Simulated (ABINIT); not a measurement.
**Dielectric calculation of BaTiO3 (part 1 of 3)**

- system: BaTiO3 (Pm-3m, 5 atoms in the cell)
- method: Kohn-Sham DFT of a periodic cell, PBE, PseudoDojo NC SR PBE v0.4.1 standard, no spin polarisation (ABINIT 10.8.3)

The structure derives from an entry of the Crystallography Open Database.

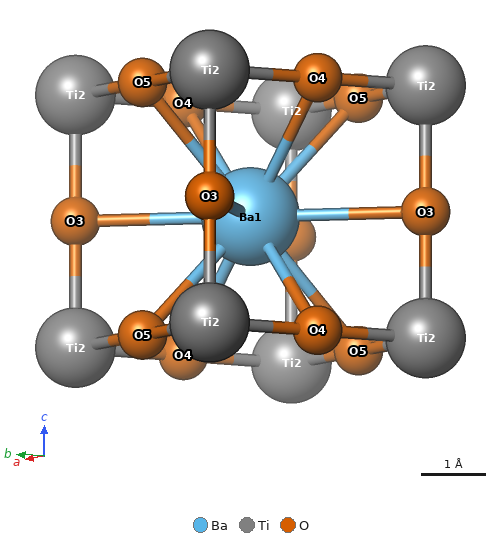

*The structure (ball-and-stick view of the cell of the calculation, seen at an oblique angle; atoms are numbered from 1 in the order of the input). An atom can appear more than once, as a periodic image.*

Input
```
# Datasets
ndtset 3

# Pseudopotentials
pp_dirpath "./"
pseudos "Ba.upf, Ti.upf, O.upf"

# Structure
acell 4.006 4.006 4.006 Angstrom
rprim
     1.0000000000     0.0000000000     0.0000000000
     0.0000000000     1.0000000000     0.0000000000
     0.0000000000     0.0000000000     1.0000000000
ntypat 3
znucl 56 22 8
natom 5
typat 1 2 3 3 3
xred
            1/2            1/2            1/2
            0.0            0.0            0.0
            0.0            0.0            1/2
            0.0            1/2            0.0
            1/2            0.0            0.0

# Plane-wave basis
ecut 1142.878222 eV

# k points
ngkpt 4 4 4
nshiftk 1
shiftk 0.5 0.5 0.5

# Exchange and correlation
ixc 11

# Bands and occupations
nband 20
occopt 1

# SCF cycle
nstep 80
diemac 6.0

# Output
prteig 0
prtebands 0
prtwf 0
prtden 0
prtpot 0

# Dataset 1: ground state
kptopt1 1
tolvrs1 1.0e-15
prtwf1 1

# Dataset 2: derivatives of the wave functions by k
iscf2 -3
rfelfd2 2
rfdir2 1 1 1
getwfk2 1
kptopt2 2
nqpt2 1
qpt2 0.0 0.0 0.0
tolwfr2 1.0e-18
prtwf2 1

# Dataset 3: response at q = 0 to electric field
rfelfd3 3
rfdir3 1 1 1
getwfk3 1
getddk3 2
kptopt3 2
nqpt3 1
qpt3 0.0 0.0 0.0
tolvrs3 1.0e-10
```

File mrgddb.in
```
merged_DDB
BaTiO3
2
runo_DS1_DDB
runo_DS3_DDB
```

File anaddb.abi
```
ddb_filepath "merged_DDB"
output_file "anaddb.abo"
outdata_prefix "ana"
asr 2
chneut 1
dipdip 1
dieflag 2
enunit 0
```

Machine: 1 thread of Arm Neoverse V2, 112 GiB of memory available, shared host.

Launch command:
```bash
abinit run.abi > log 2>&1
mrgddb < mrgddb.in > mrgddb.log 2>&1
anaddb anaddb.abi > anaddb.log 2>&1
```

Log
```
.Version 10.8.3 of ABINIT
 DATASET    1 : space group Pm -3 m (#221); Bravais cP (primitive cubic)
================================================================================
 Values of the parameters that define the memory need for DATASET  1.
     intxc =       0    ionmov =       0      iscf =       7    lmnmax =       6
     lnmax =       6     mgfft =      48  mpssoang =       3    mqgrid =    3001
     natom =       5  nloc_mem =       1    nspden =       1   nspinor =       1
    nsppol =       1      nsym =      48    n1xccc =    2501    ntypat =       3
    occopt =       1   xclevel =       2
       mpw =        5686          nfft =      110592          nkpt =           4
================================================================================
================================================================================

 DATASET    2 : space group Pm -3 m (#221); Bravais cP (primitive cubic)
================================================================================
 Values of the parameters that define the memory need for DATASET  2 (RF).
     intxc =       0      iscf =      -3    lmnmax =       6     lnmax =       6
     mgfft =      48  mpssoang =       3    mqgrid =    3001     natom =       5
  nloc_mem =       1    nspden =       1   nspinor =       1    nsppol =       1
      nsym =      48    n1xccc =    2501    ntypat =       3    occopt =       1
   xclevel =       2
      nfft =      110592          nkpt =          32
================================================================================
================================================================================

 DATASET    3 : space group Pm -3 m (#221); Bravais cP (primitive cubic)
================================================================================
 Values of the parameters that define the memory need for DATASET  3 (RF).
     intxc =       0      iscf =       7    lmnmax =       6     lnmax =       6
     mgfft =      48  mpssoang =       3    mqgrid =    3001     natom =       5
  nloc_mem =       1    nspden =       1   nspinor =       1    nsppol =       1
      nsym =      48    n1xccc =    2501    ntypat =       3    occopt =       1
   xclevel =       2
      nfft =      110592          nkpt =          32
================================================================================
================================================================================

--------------------------------------------------------------------------------
------------- Echo of variables that govern the present computation ------------
--------------------------------------------------------------------------------
 -outvars: echo values of preprocessed input variables --------
            acell      7.5702428604E+00  7.5702428604E+00  7.5702428604E+00 Bohr
              amu      1.37327000E+02  4.78800000E+01  1.59994000E+01
           diemac      6.00000000E+00
             ecut      4.20000000E+01 Hartree
           getddk1          0
           getddk2          0
           getddk3          2
           getwfk1          0
           getwfk2          1
           getwfk3          1
             iscf1          7
             iscf2         -3
             iscf3          7
              ixc          11
           jdtset        1    2    3
           kptopt1          1
           kptopt2          2
           kptopt3          2
         kptrlatt        4    0    0      0    4    0      0    0    4
          kptrlen      3.02809714E+01
            natom           5
            nband1         20
            nband2         20
            nband3         20
           ndtset           3
            ngfft          48      48      48
             nkpt1          4
             nkpt2         32
             nkpt3         32
             nqpt1          0
             nqpt2          1
             nqpt3          1
            nstep          80
             nsym          48
           ntypat           3
        optdriver1          0
        optdriver2          1
        optdriver3          1
           prtden           0
        prtebands           0
           prteig           0
            prtwf1          1
            prtwf2          1
            prtwf3          0
           rfelfd1          0
           rfelfd2          2
           rfelfd3          3
           shiftk      5.00000000E-01  5.00000000E-01  5.00000000E-01
          spgroup         221
           tolvrs1     1.00000000E-15
           tolvrs2     0.00000000E+00
           tolvrs3     1.00000000E-10
           tolwfr1     0.00000000E+00
           tolwfr2     1.00000000E-18
           tolwfr3     0.00000000E+00
            typat      1  2  3  3  3
           xangst      2.0030000000E+00  2.0030000000E+00  2.0030000000E+00
                       0.0000000000E+00  0.0000000000E+00  0.0000000000E+00
                       0.0000000000E+00  0.0000000000E+00  2.0030000000E+00
                       0.0000000000E+00  2.0030000000E+00  0.0000000000E+00
                       2.0030000000E+00  0.0000000000E+00  0.0000000000E+00
            xcart      3.7851214302E+00  3.7851214302E+00  3.7851214302E+00
                       0.0000000000E+00  0.0000000000E+00  0.0000000000E+00
                       0.0000000000E+00  0.0000000000E+00  3.7851214302E+00
                       0.0000000000E+00  3.7851214302E+00  0.0000000000E+00
                       3.7851214302E+00  0.0000000000E+00  0.0000000000E+00
             xred      5.0000000000E-01  5.0000000000E-01  5.0000000000E-01
                       0.0000000000E+00  0.0000000000E+00  0.0000000000E+00
                       0.0000000000E+00  0.0000000000E+00  5.0000000000E-01
                       0.0000000000E+00  5.0000000000E-01  0.0000000000E+00
                       5.0000000000E-01  0.0000000000E+00  0.0000000000E+00
            znucl       56.00000   22.00000    8.00000

================================================================================

 chkinp: Checking input parameters for consistency, jdtset=   1.

 chkinp: Checking input parameters for consistency, jdtset=   2.

 chkinp: Checking input parameters for consistency, jdtset=   3.

================================================================================
== DATASET  1 ==================================================================

--- !DatasetInfo
iteration_state: {dtset: 1, }
dimensions: {natom: 5, nkpt: 4, mband: 20, nsppol: 1, nspinor: 1, nspden: 1, mpw: 5686, }
cutoff_energies: {ecut:  42.0, pawecutdg:  -1.0, }
electrons: {nelect:   4.00000000E+01, charge:   0.00000000E+00, occopt:   1.00000000E+00, tsmear:   1.00000000E-02, }
meta: {optdriver: 0, ionmov: 0, optcell: 0, iscf: 7, paral_kgb: 0, }
...

 Exchange-correlation functional for the present dataset will be:
  GGA: Perdew-Burke-Ernzerhof functional - ixc=11
  J.P.Perdew, K.Burke, M.Ernzerhof, PRL 77, 3865 (1996)

 Real(R)+Recip(G) space primitive vectors, cartesian coordinates (Bohr,Bohr^-1):
 R(1)=  7.5702429  0.0000000  0.0000000  G(1)=  0.1320962  0.0000000  0.0000000
 R(2)=  0.0000000  7.5702429  0.0000000  G(2)=  0.0000000  0.1320962  0.0000000
 R(3)=  0.0000000  0.0000000  7.5702429  G(3)=  0.0000000  0.0000000  0.1320962
 Unit cell volume ucvol=  4.3383985E+02 bohr^3
 Angles (23,13,12)=  9.00000000E+01  9.00000000E+01  9.00000000E+01 degrees

 getcut: wavevector=  0.0000  0.0000  0.0000  ngfft=  48  48  48
         ecut(hartree)=     42.000   => boxcut(ratio)=   2.17341

--- Pseudopotential description ------------------------------------------------
- pspini: atom type   1  psp file is ./Ba.upf
  56.00000  10.00000  171031                  znucl, zion, pspdat
12 -101130 2 -1 1958                          pspcod,pspxc,lmax,lloc,mmax
     nproj     2     2     2

- pspini: atom type   2  psp file is ./Ti.upf
  22.00000  12.00000  171031                  znucl, zion, pspdat
12 -101130 2 -1 1586                          pspcod,pspxc,lmax,lloc,mmax
     nproj     2     2     2

- pspini: atom type   3  psp file is ./O.upf
   8.00000   6.00000  171031                  znucl, zion, pspdat
12 -101130 2 -1 936                           pspcod,pspxc,lmax,lloc,mmax
     nproj     2     2     1

   2.40077252E+03                                ecore*ucvol(ha*bohr**3)
--------------------------------------------------------------------------------

================================================================================

--- !BeginCycle
iteration_state: {dtset: 1, }
solver: {iscf: 7, nstep: 80, nline: 4, wfoptalg: 0, }
tolerances: {tolvrs: 1.00E-15, }
...

     iter   Etot(hartree)      deltaE(h)  residm     vres2
 ETOT  1  -136.80300937206    -1.368E+02 2.207E-01 1.960E+03
 ETOT  2  -132.02680200471     4.776E+00 4.380E-02 2.459E+04
 ETOT  3  -137.29050617544    -5.264E+00 4.545E-02 3.746E+02
 ETOT  4  -137.32714712041    -3.664E-02 7.242E-03 2.762E+02
 ETOT  5  -137.37643261527    -4.929E-02 6.561E-04 6.281E+01
 ETOT  6  -137.38054275153    -4.110E-03 3.742E-04 2.771E+01
 ETOT  7  -137.38548329945    -4.941E-03 1.404E-04 2.238E+00
 ETOT  8  -137.38615156740    -6.683E-04 8.252E-06 1.607E-01
 ETOT  9  -137.38616955704    -1.799E-05 7.920E-06 5.899E-02
 ETOT 10  -137.38617790311    -8.346E-06 5.628E-07 1.339E-02
 ETOT 11  -137.38617930189    -1.399E-06 3.859E-07 2.228E-03
 ETOT 12  -137.38617965494    -3.531E-07 7.006E-08 6.990E-05
 ETOT 13  -137.38617969902    -4.407E-08 4.539E-08 3.606E-05
 ETOT 14  -137.38617971246    -1.345E-08 8.136E-09 2.714E-05
 ETOT 15  -137.38617971897    -6.504E-09 5.835E-09 3.781E-06
 ETOT 16  -137.38617972059    -1.626E-09 1.058E-09 6.475E-07
 ETOT 17  -137.38617972102    -4.225E-10 6.785E-10 2.820E-07
 ETOT 18  -137.38617972118    -1.667E-10 1.305E-10 1.094E-08
 ETOT 19  -137.38617972122    -3.706E-11 8.541E-11 3.275E-08
 ETOT 20  -137.38617972124    -1.629E-11 1.679E-11 7.984E-09
 ETOT 21  -137.38617972124     4.832E-13 1.039E-11 2.956E-09
 ETOT 22  -137.38617972124    -5.627E-12 1.592E-12 8.540E-10
 ETOT 23  -137.38617972124     4.263E-12 1.261E-12 4.537E-10
 ETOT 24  -137.38617972124    -1.137E-12 2.538E-13 1.466E-10
 ETOT 25  -137.38617972124     4.547E-13 1.749E-13 5.774E-11
 ETOT 26  -137.38617972124    -3.212E-12 3.278E-14 2.061E-11
 ETOT 27  -137.38617972125    -5.855E-12 2.358E-14 4.653E-12
 ETOT 28  -137.38617972124     3.439E-12 4.096E-15 6.666E-13
 ETOT 29  -137.38617972124     3.183E-12 3.114E-15 3.678E-13
 ETOT 30  -137.38617972124    -1.080E-12 5.204E-16 2.874E-14
 ETOT 31  -137.38617972124    -2.643E-12 3.985E-16 9.068E-14
 ETOT 32  -137.38617972124     3.809E-12 6.518E-17 2.518E-14
 ETOT 33  -137.38617972124    -1.279E-12 4.996E-17 1.118E-14
 ETOT 34  -137.38617972124     2.302E-12 8.394E-18 4.381E-15
 ETOT 35  -137.38617972123     5.087E-12 6.245E-18 8.494E-18

 At SCF step   35       vres2   =  8.49E-18 < tolvrs=  1.00E-15 =>converged.

 Cartesian components of stress tensor (hartree/bohr^3)
  sigma(1 1)= -6.38410861E-05  sigma(3 2)=  0.00000000E+00
  sigma(2 2)= -6.38410861E-05  sigma(3 1)=  0.00000000E+00
  sigma(3 3)= -6.38410861E-05  sigma(2 1)=  0.00000000E+00

--- !ResultsGS
iteration_state: {dtset: 1, }
comment   : Summary of ground state results
lattice_vectors:
- [  7.5702429,   0.0000000,   0.0000000, ]
- [  0.0000000,   7.5702429,   0.0000000, ]
- [  0.0000000,   0.0000000,   7.5702429, ]
lattice_lengths: [   7.57024,    7.57024,    7.57024, ]
lattice_angles: [ 90.000,  90.000,  90.000, ] # degrees, (23, 13, 12)
lattice_volume:   4.3383985E+02
convergence: {deltae:  5.087E-12, res2:  8.494E-18, residm:  6.245E-18, diffor: null, }
etotal    :  -1.37386180E+02
entropy   :   0.00000000E+00
fermie    :   2.35912101E-01
cartesian_stress_tensor: # hartree/bohr^3
- [ -6.38410861E-05,   0.00000000E+00,   0.00000000E+00, ]
- [  0.00000000E+00,  -6.38410861E-05,   0.00000000E+00, ]
- [  0.00000000E+00,   0.00000000E+00,  -6.38410861E-05, ]
pressure_GPa:   1.8783E+00
xred      :
- [  5.0000E-01,   5.0000E-01,   5.0000E-01, Ba]
- [  0.0000E+00,   0.0000E+00,   0.0000E+00, Ti]
- [  0.0000E+00,   0.0000E+00,   5.0000E-01,  O]
- [  0.0000E+00,   5.0000E-01,   0.0000E+00,  O]
- [  5.0000E-01,   0.0000E+00,   0.0000E+00,  O]
cartesian_forces: # hartree/bohr
- [ -0.00000000E+00,  -0.00000000E+00,  -0.00000000E+00, ]
- [ -0.00000000E+00,  -0.00000000E+00,  -0.00000000E+00, ]
- [ -0.00000000E+00,  -0.00000000E+00,  -0.00000000E+00, ]
- [ -0.00000000E+00,  -0.00000000E+00,  -0.00000000E+00, ]
- [ -0.00000000E+00,  -0.00000000E+00,  -0.00000000E+00, ]
force_length_stats: {min:   0.00000000E+00, max:   0.00000000E+00, mean:   0.00000000E+00, }
...

 Integrated electronic density in atomic spheres:
```

Time and hardware: the ABINIT run behind this (5 atoms in its input) took 22 min (wall time) on one thread of Arm Neoverse V2. The machine was shared, so the time is rough.
